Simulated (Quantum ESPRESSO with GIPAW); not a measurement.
# Strain and the 27Al shielding in AlN

GIPAW runs (PBEsol, plane-wave PAW from pslibrary 1.0.0 recipes, cutoffs 55 and 340 Ry, one 8×8×6 mesh for all shielding runs; Quantum ESPRESSO with GIPAW, a patched development version; no spin-orbit coupling, no macroscopic shape term) on AlN, space group P6_3/mmc before straining. The cell below is strained along the z axis of the cell given, with the other two held, and the atoms keep their fractional coordinates.

```
CELL_PARAMETERS angstrom
3.31212 0.00000 0.00000
-1.65606 2.86838 0.00000
0.00000 0.00000 4.18756
ATOMIC_POSITIONS crystal
Al 0.66667 0.33333 0.25000
Al 0.33333 0.66667 0.75000
N 0.66667 0.33333 0.75000
N 0.33333 0.66667 0.25000
```

The cell is a computed entry of the Materials Project; it need not be the form that is stable at ambient conditions.

The bonds are those of Al (atom 1; AlN5). One row is withheld.

| strain (%) | mean bond (Å) | σ_iso Al (ppm) | σ_iso N (ppm) | span Al (ppm) |
| --- | --- | --- | --- | --- |
| -2 | 1.9681 | 506.30 | 90.43 | 148.3 |
| -1.5 | 1.9723 | ? | ? | ? |
| -1 | 1.9765 | 505.15 | 90.62 | 149.5 |
| 0 | 1.9849 | 503.91 | 90.76 | 150.4 |
| +0.5 | 1.9891 | 503.25 | 90.81 | 150.7 |
| +1 | 1.9932 | 502.58 | 90.84 | 150.9 |
| +2 | 2.0016 | 501.17 | 90.87 | 151.0 |

**Task.** Fit σ_iso of Al against strain, judge whether a straight line is enough, and predict the withheld row at -1.5 %.

1. With n = 6: Σx = 0.500, Σy = 3022.36, Σx² = 10.2500, Σxy = 238.795.

2. Slope b = (nΣxy − ΣxΣy)/(nΣx² − (Σx)²) = -1.28 ppm per %, intercept a = (Σy − bΣx)/n = 503.83 ppm.

3. Residuals (run less line), in the order of the table: -0.09, +0.04, +0.08, +0.06, +0.03, -0.10 ppm. They bend in one sense; the largest is 2.0 % of the range of σ, so a quadratic term is needed: σ = 503.91 − 1.283 x − 0.043 x², with residuals of 0.01 ppm or less.

4. At -1.5 % (inside the fitted range) the line gives 505.75 ppm and the parabola 505.74 ppm.

5. The run gives:

| strain (%) | mean bond (Å) | σ_iso Al (ppm) | σ_iso N (ppm) | span Al (ppm) |
| --- | --- | --- | --- | --- |
| -1.5 | 1.9723 | 505.74 | 90.53 | 149.0 |

Prediction less run: the line misses by +0.01 ppm, the parabola hits it to the digits shown. By the parabola, a strain of +1 % changes σ of Al by -1.33 ppm and one of −1 % by +1.24 ppm; the mean slope is -1.28 ppm per %, or 1.5 ppm for 0.01 Å of mean bond length. The shift moves the opposite way, scaled by the slope of a reference line. Over the table σ of N goes from 90.43 to 90.87 ppm. Zero strain is the database's lattice, not this functional's rest cell, and neither cutoff nor mesh was tested for the slopes. The omitted shape term, common to all sites, changes with strain too. This build of gipaw.x prints that it is not audited and that its numbers are no references by themselves. 27Al is quadrupolar, so a real line also moves with the field gradient, which is not computed here.

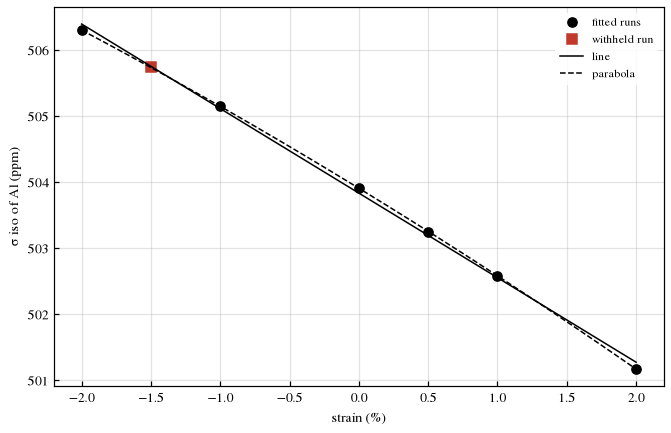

σ_iso of Al against strain.

Measured cost of this study's runs, whether or not they are used above (PBEsol, AlN, 4 atoms, cutoff 55 Ry), all on 4 MPI ranks of Arm Neoverse V1, shared host:

| program | run | k-mesh | runs | wall time |
| --- | --- | --- | --- | --- |
| Quantum ESPRESSO's pw.x | SCF | 7×7×5 | 1 | 7 s |
| Quantum ESPRESSO's pw.x | SCF | 8×8×6 | 7 | 9.1 to 11 s each |
| Quantum ESPRESSO's gipaw.x | NMR shieldings | 8×8×6 | 7 | 64 to 67 s each |

Each time is that of one step. Some steps read the files of earlier runs, which need not all be listed here.

[Banner, clock, file and message-heading lines were taken out of the pw.x and gipaw.x logs.]

[Logs are printed without paths, hosts, clocks, repeated set-up lines and the standing remarks that a program may print on its own settings, such as how far it seeks lower states.]

[Hosts, paths, dates, database ids (printed as entryN), source tags and the programs' standing remarks are cut or masked in the printed files.]

[This study's Quantum ESPRESSO runs used a patched development version (8.0dev).]
